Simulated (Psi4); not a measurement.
# wB97X-D/def2-SVP (density fitting) run of C3H9As (trimethylarsine)

Aim: a structure relaxation of C3H9As (trimethylarsine). 

The calculation is run with Psi4 1.11.

**Measured values to compare with.**

From NIST CCCBDB, for the gas: dipole moment 0.86 D.

How close the calculation comes is told below.

**1. The structure to begin with**

C3H9As: 13 atoms, total charge 0, spin state singlet. As SMILES, `C[As](C)C`. Geometry: relaxed at PBE0-D4/def2-TZVP. The run starts from this shape.

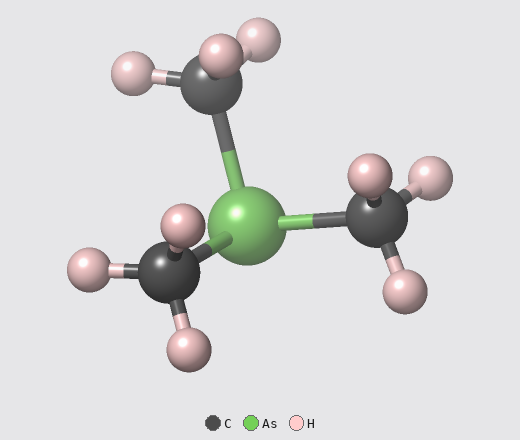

Viewed from a chosen angle; carbon dark grey, arsenic green, hydrogen pink.

**2. A structure relaxation at wB97X-D/def2-SVP (density fitting)**

The input, calc.in:

```
memory 1600 MB

molecule system {
  0 1
  C
  As 1 R2
  C 2 R3 1 A3
  C 2 R4 3 A4 1 D4
  H 1 R5 2 A5 4 D5
  H 1 R6 5 A6 2 D6
  H 1 R7 5 A7 6 D7
  H 3 R8 2 A8 4 D8
  H 3 R9 8 A9 2 D9
  H 3 R10 9 A10 8 D10
  H 4 R11 2 A11 3 D11
  H 4 R12 11 A12 2 D12
  H 4 R13 12 A13 11 D13

  R2 = 1.964917
  R3 = 1.964917
  A3 = 96.97029
  R4 = 1.964917
  A4 = 96.9729
  D4 = -97.9436
  R5 = 1.090996
  A5 = 109.34765
  D5 = 169.76884
  R6 = 1.091942
  A6 = 109.2985
  D6 = 121.90662
  R7 = 1.091009
  A7 = 108.3251
  D7 = 119.00125
  R8 = 1.091941
  A8 = 111.17527
  D8 = -48.93785
  R9 = 1.091009
  A9 = 109.29679
  D9 = -120.80398
  R10 = 1.091006
  A10 = 108.32556
  D10 = 118.99978
  R11 = 1.091011
  A11 = 109.34599
  D11 = -71.77988
  R12 = 1.091005
  A12 = 108.32516
  D12 = 119.08983
  R13 = 1.091943
  A13 = 109.29827
  D13 = -118.99991
  units angstrom
}

set {
  reference rks
  geom_maxiter 60
}

opt("wb97x-d/def2-SVP")
print_variables()
```

Launch:

```console
$ psi4 -i calc.in -o calc.out -n 1
```

calc.out:

```text
[...]
  Running in c1 symmetry.
[...]
  Nuclear repulsion =  290.952395989911679
[...]
  Multiplicity = 1
[...]
  Nalpha       = 30
  Nbeta        = 30
[...]
    Number of basis functions: 119
[...]
   @DF-RKS iter   1: -2354.25563193990411   -2.85751e+00   1.85773e-02 ADIIS/DIIS
[...]
   @DF-RKS iter   7: -2355.28218555631656   -5.00222e-12   3.56397e-09 DIIS
[...]
  @DF-RKS Final Energy: -2355.28218555631656
   => Energetics <=
    Nuclear Repulsion Energy =            290.1165088560425716
    One-Electron Energy =               -3851.8436424883125255
    Two-Electron Energy =                1281.8348911689436136
    DFT Exchange-Correlation Energy =     -75.3845450552183962
    Empirical Dispersion Energy =          -0.0053980377714765
    VV10 Nonlocal Energy =                  0.0000000000000000
    Total Energy =                      -2355.2821855563165627
[...]
 Multipole Moments:
 ------------------------------------------------------------------------------------
     Multipole            Electronic (a.u.)      Nuclear  (a.u.)        Total (a.u.)
 ------------------------------------------------------------------------------------
 L = 1.  Multiply by 2.5417464519 to convert [e a0] to [Debye]
 Dipole X            :         -6.1684831            6.4257722            0.2572891
 Dipole Y            :          5.3594524           -5.5826925           -0.2232400
 Dipole Z            :          4.7309284           -4.9281745           -0.1972461
 Magnitude           :                                                    0.3936239
[...]
  -Total Gradient:
     Atom            X                  Y                   Z
    ------   -----------------  -----------------  -----------------
       1        0.000000682645     0.000034850816     0.000058805045
       2       -0.000001368514    -0.000030533265    -0.000043557146
       3        0.000060531461     0.000027357130     0.000023109846
       4       -0.000010205024    -0.000052028836    -0.000091511756
       5       -0.000031475755     0.000058968001    -0.000045057719
       6        0.000020405301     0.000003867727    -0.000006240644
       7        0.000016209747     0.000020592813     0.000033994654
       8       -0.000015739760    -0.000017252396     0.000008282637
       9        0.000052485600     0.000075569911     0.000008894169
      10       -0.000015195315    -0.000061913490     0.000063192592
      11        0.000002564171    -0.000040755019    -0.000007110396
      12        0.000011327946     0.000011818815    -0.000043929094
[...]
```

On the terminal:

```text
Optimizer: Optimization complete!
```

Run time: 3.5 min. Hardware: 1 thread of Intel Xeon Platinum 8259CL at 2.50GHz (Skylake/Cascade Lake), shared host; peak memory 1.3 GiB.

The path in brief:

```csv
step,energy from the first frame kept (eV),largest force (eV/Å)
0,0.0000,0.3134
1,-0.0126,0.0572
2,-0.0089,0.0345
3,-0.0128,0.0142
4,-0.0127,0.0154
5,-0.0129,0.0064
6,-0.0120,0.0891
7,-0.0130,0.0187
8,-0.0135,0.0075
9,-0.0132,0.0132
10,-0.0132,0.0054
```

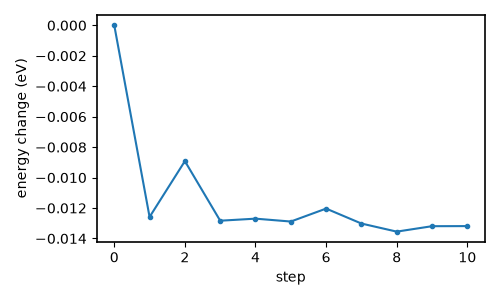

Energy along the run.

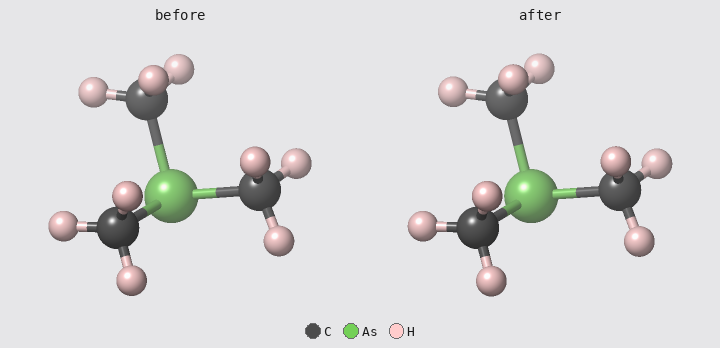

Before and after, at one scale.

After the run. Bond lengths: C1–As2 1.967 Å, As2–C3 1.967 Å, As2–C4 1.967 Å, C1–H5 1.100 Å, C1–H6 1.101 Å, C1–H7 1.100 Å, C3–H8 1.101 Å, C3–H9 1.100 Å, C3–H10 1.100 Å, C4–H11 1.100 Å, C4–H12 1.100 Å, C4–H13 1.101 Å. Some angles: C1–As2–C3 97.0°, C1–As2–C4 97.1°, C3–As2–C4 97.0°, As2–C1–H5 109.6°, As2–C1–H6 111.6°, As2–C1–H7 109.6°, As2–C3–H8 111.6°, As2–C3–H9 109.6°, As2–C3–H10 109.6°, As2–C4–H11 109.5°.

**3. Results**

At wB97X-D/def2-SVP (density fitting):

| quantity | value |
| --- | --- |
| total energy at the end | -2355.28219 Eh |
| dipole moment | 1.00 D |
| HOMO energy | -8.24 eV |
| LUMO energy | 3.33 eV |
| HOMO–LUMO gap | 11.56 eV |
| dispersion energy | -14.17 kJ/mol |

What this shows: At the final geometry: Bond lengths: C1–As2 1.967 Å, As2–C3 1.967 Å, As2–C4 1.967 Å, C1–H5 1.100 Å, C1–H6 1.101 Å, C1–H7 1.100 Å, C3–H8 1.101 Å, C3–H9 1.100 Å, C3–H10 1.100 Å, C4–H11 1.100 Å, C4–H12 1.100 Å, C4–H13 1.101 Å. Some angles: C1–As2–C3 97.0°, C1–As2–C4 97.1°, C3–As2–C4 97.0°, As2–C1–H5 109.6°, As2–C1–H6 111.6°, As2–C1–H7 109.6°, As2–C3–H8 111.6°, As2–C3–H9 109.6°, As2–C3–H10 109.6°, As2–C4–H11 109.5°. The optimisation took 11 steps and changed the energy by -0.013 eV. The measured dipole moment is 0.86 D (NIST CCCBDB); the computed value is 0.14 D (16 %) too high.
